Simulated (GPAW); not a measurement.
# Momentum dependence of losses in SiC

Moissanite 3C (SiC), cubic, space group F4̄3m (No. 216), with a = 4.358 Å. GPAW computed the loss function with LDA in the random-phase approximation, with local fields, on 14 × 14 × 14 k-points and with Lorentzian lines of 0.30 eV full width. Each curve belongs to one momentum that the fast electron hands over, and is widened by a Gaussian of 0.8 eV, much as a spectrometer would do.

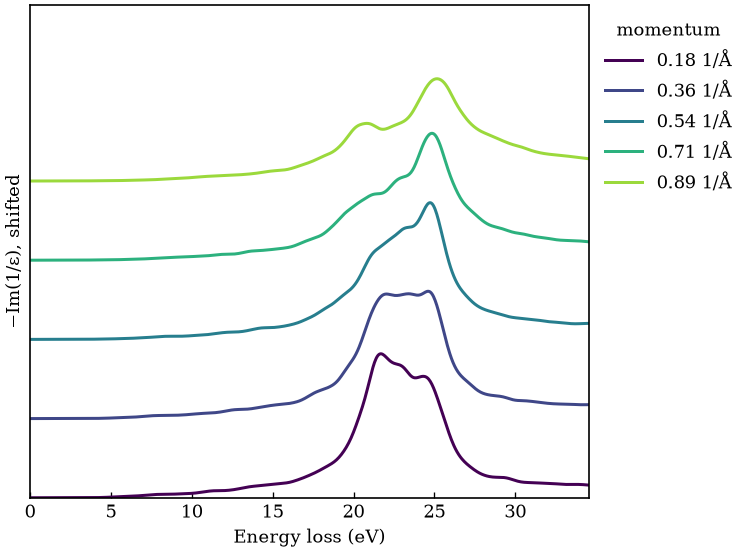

| momentum (1/Å) | highest point (eV) | its height |
| --- | --- | --- |
| 0.18 | 21.7 | 3.66 |
| 0.36 | 24.6 | 3.24 |
| 0.54 | 24.8 | 3.48 |
| 0.71 | 24.9 | 3.23 |
| 0.89 | 25.2 | 2.60 |

The highest point moves up with momentum, from 21.7 to 25.2 eV. Such a step can come from weight that passes from one maximum to another, rather than from one excitation that shifts. The momentum points along a body diagonal of the cube.

The run also holds a curve at 1.07 1/Å, not shown here. Small ripples in the curves can come from the mesh.

Wall times in the study that this comes from, which may hold more runs than are used here (GPAW, LDA, SiC, 2 atoms, cutoff 500 eV), all on 1 thread of Arm Neoverse V1, shared host:

| run | k-mesh | local-field cutoff | wall time |
| --- | --- | --- | --- |
| SCF | 9×9×9 | – | 4 s |
| states at fixed density | 14×14×14 | – | 21 s |
| loss spectrum | 14×14×14 | 50 eV | 30 s |

Each time is that of one step. Some steps read the files of earlier runs, which need not all be listed here.
